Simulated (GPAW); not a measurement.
# Energy-loss spectra of Mg3CuN (model structure) at finite momentum

What would EELS show for Mg3CuN (model structure) at finite q? The cell was made here by substitution or stacking, whether or not such a phase is known. It was built so: All Ag replaced by Cu and Mn replaced by Mg in the Pm-3m structure of Mn3AgN. The cell given below was relaxed beforehand with the unnamed code.

Program: GPAW 26.7.0. Level of theory: DFT, LDA, plane-wave PAW (GPAW data sets), scalar-relativistic, RPA, finite momentum transfer. Results are calculated unless marked as measured.

**1. Starting point**

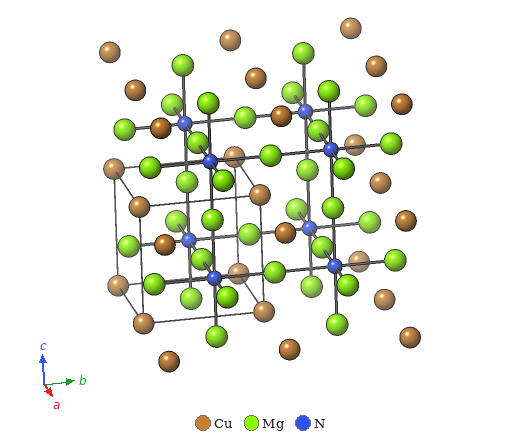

Start, viewed slightly off an axis; copper orange, magnesium green, nitrogen blue. 2×2×2 cells are drawn. Some periodic images of atoms are drawn too.

**2. Ground state**

The self-consistent density comes first; it also tells whether there is a gap, which decides the occupations and the need for a Drude term.

This step: DFT, LDA, plane-wave PAW (GPAW data sets), scalar-relativistic, ground state (GPAW 26.7.0).

gs.py reads:

```python
from ase import Atoms
from ase.dft.bandgap import bandgap
from gpaw import GPAW, PW, FermiDirac

atoms = Atoms(['Cu', 'Mg', 'Mg', 'Mg', 'N'],
              cell=[[4.14686169, 0.00000000, 0.00000000],
                    [0.00000000, 4.14686169, 0.00000000],
                    [0.00000000, 0.00000000, 4.14686169]],
              scaled_positions=[[0.00000000, 1.00000000, 0.00000000],
                                [0.50000000, 0.50000000, 0.00000000],
                                [0.50000000, 0.00000000, 0.50000000],
                                [1.00000000, 0.50000000, 0.50000000],
                                [0.50000000, 0.50000000, 0.50000000]],
              pbc=[True, True, True])
atoms.calc = GPAW(mode=PW(400), xc='LDA', kpts={'size': (6, 6, 6), 'gamma': True},
                  occupations=FermiDirac(0.05), maxiter=150, txt='gs.txt')
print('energy (eV)', atoms.get_potential_energy())
print('Fermi level (eV)', atoms.calc.get_fermi_level())
print('valence electrons', atoms.calc.get_number_of_electrons())
print('gap (eV)', bandgap(atoms.calc, output=None)[0])
print('direct gap (eV)', bandgap(atoms.calc, direct=True, output=None)[0])
atoms.calc.write('gs.gpw')
```

Launch:

```
$ OMP_NUM_THREADS=1 python gs.py
```

Numbers of over 12 decimals in the logs are rounded to 6 here.

Output:

```text
__  _  _
 | _ |_)|_||  |
 |__||  | ||/\| - 26.7.0

Versions:
  Python: 3.12.14
  ASE:    3.29.0
  Numpy:  2.5.5
  Scipy:  1.18.1
  Libxc:  7.0.0

Input parameters:
  mode=PW(ecut=400.0),
  kpts=MonkhorstPack(size=(6, 6, 6), gamma=True),
  maxiter=150,
  occupations=Occupations(name='fermi-dirac', width=0.05, fixmagmom=False),
  xc=XC(name='LDA')

Diagonalizing LCAO Hamiltonian
Converting LCAO to pw mode
    .---------.
[...]
|          0 |       -69.186 |     2.000 |
|        ... |               |           |
|         14 |         1.647 |     2.000 |
|         15 |         1.647 |     2.000 |
[...]
|         29 |        13.314 |     0.000 |
|        ... |               |           |
|         31 |        14.537 |     0.000 |

No gap
No difference between direct/indirect transitions

--- standard output ---
energy (eV) -18.914719
Fermi level (eV) 5.427767
valence electrons 46.0
gap (eV) 0.0
direct gap (eV) 0.0
[key lines of the parts left out:]
Converged in 13 steps
Free energy:     -18.919239
dipole moment: (-15.119907, -15.119907, -15.119907)  # |e|*Ang
```

Elapsed: 16 s, on 1 thread of Arm Neoverse V2, shared host; peak memory 0.16 GiB.

Numbers from this step:

- energy: -18.91 eV
- Fermi energy: 5.428 eV
- electrons: 46

There are states at the Fermi level within the smearing, so the occupations stay smeared.

**3. Bands for the response**

The response needs many more empty bands than the density does.

This step: DFT, LDA, plane-wave PAW (GPAW data sets), scalar-relativistic, bands at fixed density (GPAW 26.7.0).

nscf.py reads:

```python
from ase.dft.bandgap import bandgap
from gpaw import GPAW, FermiDirac

calc = GPAW('gs.gpw').fixed_density(kpts={'size': (8, 8, 8), 'gamma': True}, nbands=58, convergence={'bands': 52},
                                    occupations=FermiDirac(0.05), txt='nscf.txt')
print('gap (eV)', bandgap(calc, output=None)[0])
print('direct gap (eV)', bandgap(calc, direct=True, output=None)[0])
calc.write('full.gpw', mode='all')
```

Launch:

```
$ OMP_NUM_THREADS=1 python nscf.py
```

Output:

```text
Diagonalizing LCAO Hamiltonian
Converting LCAO to pw mode
convergence criteria:
- Maximum integral of absolute [eigenst]ate change: 4e-08 eV^2 / valence electron
maximum number of iterations: 150

SCF iterations
|iter     |      energy | eigst |  dens |
|iter:   1||             | +2.92 |       |
|iter:   2||             | +1.81 |       |
|iter:   3||             | +0.72 |       |
[...]
|iter:  11||             | -6.63 |       |
|iter:  12||             | -7.32 |       |
|iter:  13||             | -7.82c|       |
SCF steps: 13
  __  _  _
 | _ |_)|_||  |
 |__||  | ||/\| - 26.7.0

Versions:
  Python: 3.12.14
  ASE:    3.29.0
  Numpy:  2.5.5
  Scipy:  1.18.1
  Libxc:  7.0.0

Input parameters:
  mode=PW(ecut=400.0),
  convergence={'bands': 52},
  gpts=array([20, 20, 20]),
  kpts=MonkhorstPack(size=(8, 8, 8), gamma=True),
  maxiter=150,
  nbands=58,
  occupations=Occupations(name='fermi-dirac', width=0.05, fixmagmom=False),
  parallel={},
  xc=XC(name='LDA')

--- standard output ---
gap (eV) 0.0
direct gap (eV) 0.0
```

Run time: 40 s. Hardware: 1 thread; peak memory 0.21 GiB.

**4. Loss at finite momentum**

At finite momentum transfer the loss function −Im 1/ε shows plasmons and single-particle transitions.

This step: DFT, LDA, plane-wave PAW (GPAW data sets), scalar-relativistic, RPA, finite momentum transfer (GPAW 26.7.0).

eels.py reads:

```python
import numpy as np
from gpaw.response.df import DielectricFunction

df = DielectricFunction('full.gpw', frequencies={'type': 'nonlinear', 'domega0': 0.03, 'omega2': 8},
                        ecut=30,
                        eta=0.1,
                        nbands=52,
                        txt='df.txt')
for i, q_c in enumerate([[0.0000000000, 0.0000000000, 0.1250000000], [0.0000000000, 0.0000000000, 0.2500000000], [0.0000000000, 0.0000000000, 0.5000000000]]):
    df.get_eels_spectrum(xc='RPA', q_c=np.array(q_c), filename=f'eels_{i}.csv')
```

Launch:

```
$ OMP_NUM_THREADS=1 python eels.py
```

Output:

```text
Using integrator: PointIntegrator
NonLinearFrequencyDescriptor(from 0.000 to 102.839 eV, 543 points)
Nonperiodic BCs:  [False False False]
Using integrator: PointIntegrator
NonLinearFrequencyDescriptor(from 0.000 to 102.839 eV, 543 points)
Nonperiodic BCs:  [False False False]
Using integrator: PointIntegrator

Calculating chi0 body with:
    Ground state adapter containing:
    Number of spins: 1
    Number of kpoints: 512
    Number of irreducible kpoints: 35
    Number of completely occupied states: 22
    Number of partially occupied states: 25

    Linear response parametrization:
    q_c: [0.0, 0.0, 0.125]
    Number of frequency points: 543
    Planewave cutoff: 30.0
    Number of bands: 52
    Number of planewaves: 27
    Broadening (eta): 0.1

Integrating chi0 body.

Symmetries of q_c:
    Direct symmetries (Uq -> q): 8
    Indirect symmetries (TUq -> q): 0
In total 8 allowed symmetries.

120 groups of equivalent kpoints. 76.5625% reduction.

Integral kind: spectral function
```

Wall time 21 s (1 thread); peak memory 0.28 GiB.

Read-outs, printed or worked out from the files:

| Item | Value |
| --- | --- |
| centre of weight of the strongest loss peak in the window | 14.77 eV |

The loss function −Im 1/ε(q,E) has structure finer than the step of the table below, so its rows give means over 1 eV, whole bins alone (the curve runs from 0 to 24.8 eV). Peaks (eV: height): q = 0.19 Å⁻¹ 14.2: 2.07, 19.2: 1.16; q = 0.38 Å⁻¹ 14.4: 2.14, 18.4: 1.12; q = 0.76 Å⁻¹ 15.0: 1.67, 16.2: 1.66, 19.6: 1.30.

The momentum lies along (0.00, 0.00, 1.00); shown as far as the bands summed reach, 25 eV; sum at mesh points, not converged in k. Table of loss function −Im 1/ε(q,E) by energy loss; means over each step:

```
energy loss (eV)  q = 0.19 Å⁻¹  q = 0.38 Å⁻¹  q = 0.76 Å⁻¹
               1        0.0268        0.0351        0.0334
               2        0.0692        0.0617        0.0491
               3         0.120         0.108        0.0725
               4         0.174         0.143        0.0841
               5         0.189         0.171         0.132
               6         0.209         0.183         0.155
               7         0.452         0.393         0.270
               8         0.520         0.512         0.370
               9         0.508         0.471         0.436
              10         0.738         0.719         0.512
              11         0.856         0.792         0.630
              12         0.924         0.889         0.755
              13          1.20          1.05         0.839
              14          1.76          1.66          1.20
              15          1.74          1.85          1.58
              16          1.60          1.54          1.44
              17          1.02          1.03         0.940
              18         0.907         0.951          1.11
              19          1.06          1.07          1.22
              20         0.934         0.903          1.08
              21         0.897         0.928         0.893
              22         0.692         0.727         0.699
              23         0.595         0.606         0.672
              24         0.495         0.525         0.633
```

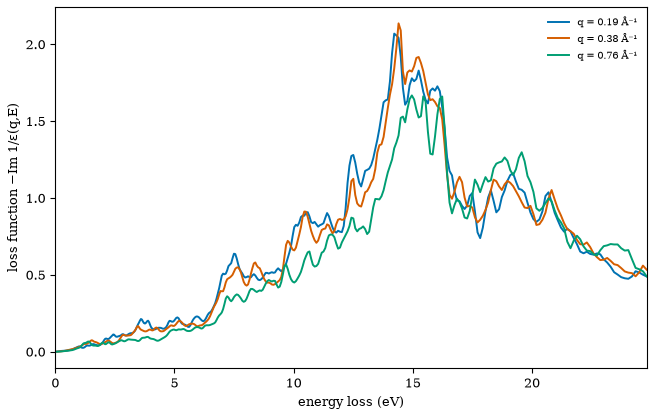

Loss function −Im 1/ε(q,E), plotted against energy loss.

**5. Loss with ALDA**

The adiabatic LDA kernel adds short-range exchange and correlation to the response; in crystals it binds no excitons.

This step: DFT, LDA, plane-wave PAW (GPAW data sets), scalar-relativistic, linear-response TDDFT with the ALDA kernel, finite momentum transfer (GPAW 26.7.0).

eels.py reads:

```python
import numpy as np
from gpaw.response.df import DielectricFunction

df = DielectricFunction('full.gpw', frequencies={'type': 'nonlinear', 'domega0': 0.03, 'omega2': 8},
                        ecut=30,
                        eta=0.1,
                        nbands=52,
                        txt='df.txt')
for i, q_c in enumerate([[0.0000000000, 0.0000000000, 0.2500000000], [0.0000000000, 0.0000000000, 0.5000000000]]):
    df.get_eels_spectrum(xc='ALDA', q_c=np.array(q_c), filename=f'eels_{i}.csv')
```

Launch:

```
$ OMP_NUM_THREADS=1 python eels.py
```

Output:

```text
Using integrator: PointIntegrator
NonLinearFrequencyDescriptor(from 0.000 to 102.839 eV, 543 points)
Nonperiodic BCs:  [False False False]
Using integrator: PointIntegrator
NonLinearFrequencyDescriptor(from 0.000 to 102.839 eV, 543 points)
Nonperiodic BCs:  [False False False]
Using integrator: PointIntegrator

Calculating chi0 body with:
    Ground state adapter containing:
    Number of spins: 1
    Number of kpoints: 512
    Number of irreducible kpoints: 35
    Number of completely occupied states: 22
    Number of partially occupied states: 25

    Linear response parametrization:
    q_c: [0.0, 0.0, 0.25]
    Number of frequency points: 543
    Planewave cutoff: 30.0
    Number of bands: 52
    Number of planewaves: 24
    Broadening (eta): 0.1

Integrating chi0 body.

Symmetries of q_c:
    Direct symmetries (Uq -> q): 8
    Indirect symmetries (TUq -> q): 0
In total 8 allowed symmetries.

120 groups of equivalent kpoints. 76.5625% reduction.

Integral kind: spectral function
```

Run time: 17 s. Hardware: 1 thread; peak memory 0.42 GiB.

Read-outs, printed or worked out from the files:

- centre of weight of the strongest loss peak in the window: 14.94 eV

The loss function −Im 1/ε(q,E) has structure finer than the step of the table below, so its rows give means over 2 eV, whole bins alone (the curve runs from 0 to 24.8 eV). Peaks (eV: height): q = 0.38 Å⁻¹ 14.4: 2.13, 18.4: 1.20, 20.8: 1.17; q = 0.76 Å⁻¹ 14.9: 1.69, 16.1: 1.62, 19.6: 1.35.

The momentum lies along (0.00, 0.00, 1.00); shown as far as the bands summed reach, 25 eV; sum at mesh points, not converged in k. The loss function −Im 1/ε(q,E) by energy loss; means over each step:

```
energy loss (eV)  q = 0.38 Å⁻¹  q = 0.76 Å⁻¹
               2        0.0681        0.0615
               4         0.144         0.102
               6         0.225         0.184
               8         0.499         0.416
              10         0.676         0.565
              12         0.896         0.802
              14          1.57          1.30
              16          1.49          1.33
              18          1.05          1.13
              20          1.03          1.12
              22         0.793         0.749
```

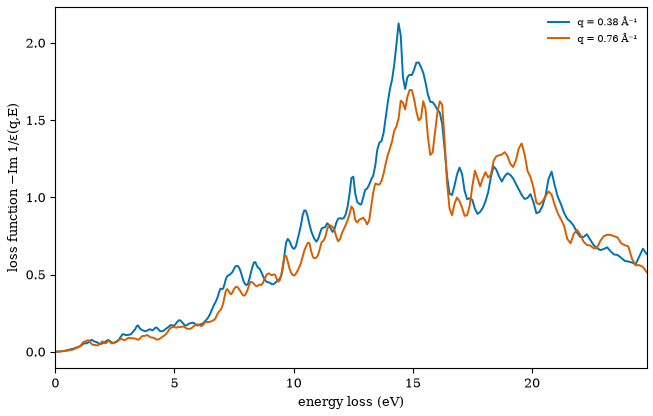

Loss function −Im 1/ε(q,E) against energy loss.

**6. Outcome**

| Quantity | Value |
| --- | --- |
| centre of weight of the strongest loss peak in the window (loss at finite momentum, q = 0.19 per Å) | 14.8 eV |
| centre of weight of the strongest loss peak in the window (loss with ALDA, q = 0.38 per Å) | 14.9 eV |

What this shows: At q = 0.19 Å⁻¹ the loss function has distinct maxima near 12.5 eV, 14.3 eV, 15.2 eV and 19.2 eV. Heights and fine structure depend on the k-mesh and the broadening typed. The window ends at 25 eV, and stronger loss can lie above it. 

[Machine, clock and banner lines and Python warnings are left out of the logs.]

[Logs are printed without paths, hosts, clocks, repeated set-up lines and the standing remarks that a program may print on its own settings, such as how far it seeks lower states.]

[Hosts, paths, dates, database ids (printed as entryN), source tags and the programs' standing remarks are cut or masked in the printed files.]
